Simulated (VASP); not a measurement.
# Neighbours in TaC, shell by shell

Tantalcarbide (TaC) (space group Fm3̄m, No. 225), a = 4.435 Å. This is the relaxed structure, by AM05 in VASP.

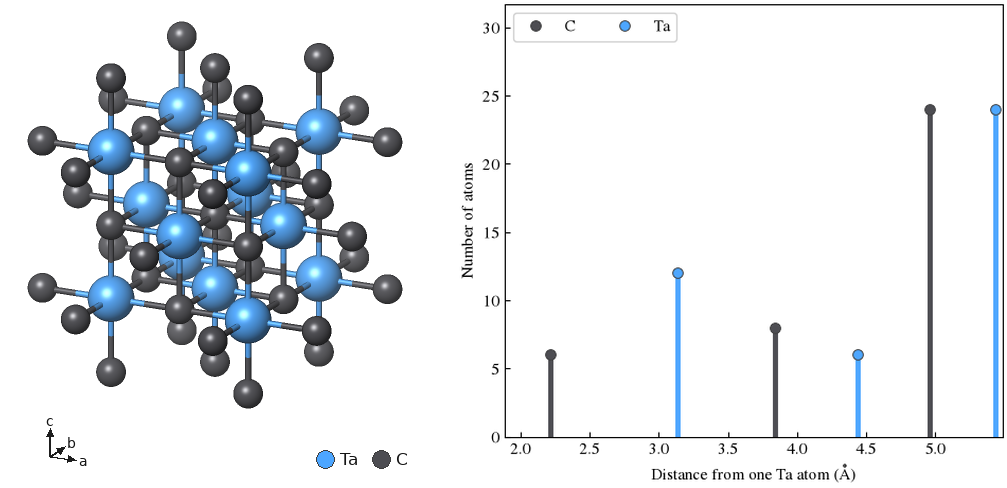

Counting outward from one Ta, the atoms come in shells: 6 C at 2.22 Å, 12 Ta at 3.14 Å, 8 C at 3.84 Å and 6 Ta at 4.44 Å. A pair distribution function has its peaks at these distances, each broadened by the atoms' motion. The nearest other Ta atoms lie 3.14 Å away, 1.41 times as far as the first shell.

```
distance (Å)  element  atoms
       2.218        C      6
       3.136       Ta     12
       3.841        C      8
       4.435       Ta      6
       4.959        C     24
       5.432       Ta     24
```

The run (VASP, cell relaxation, AM05, TaC, 2 atoms, k-mesh 18×18×18, cutoff 520 eV) took 19 s on 8 MPI ranks of AMD EPYC 9R45 (Zen 5), shared host.
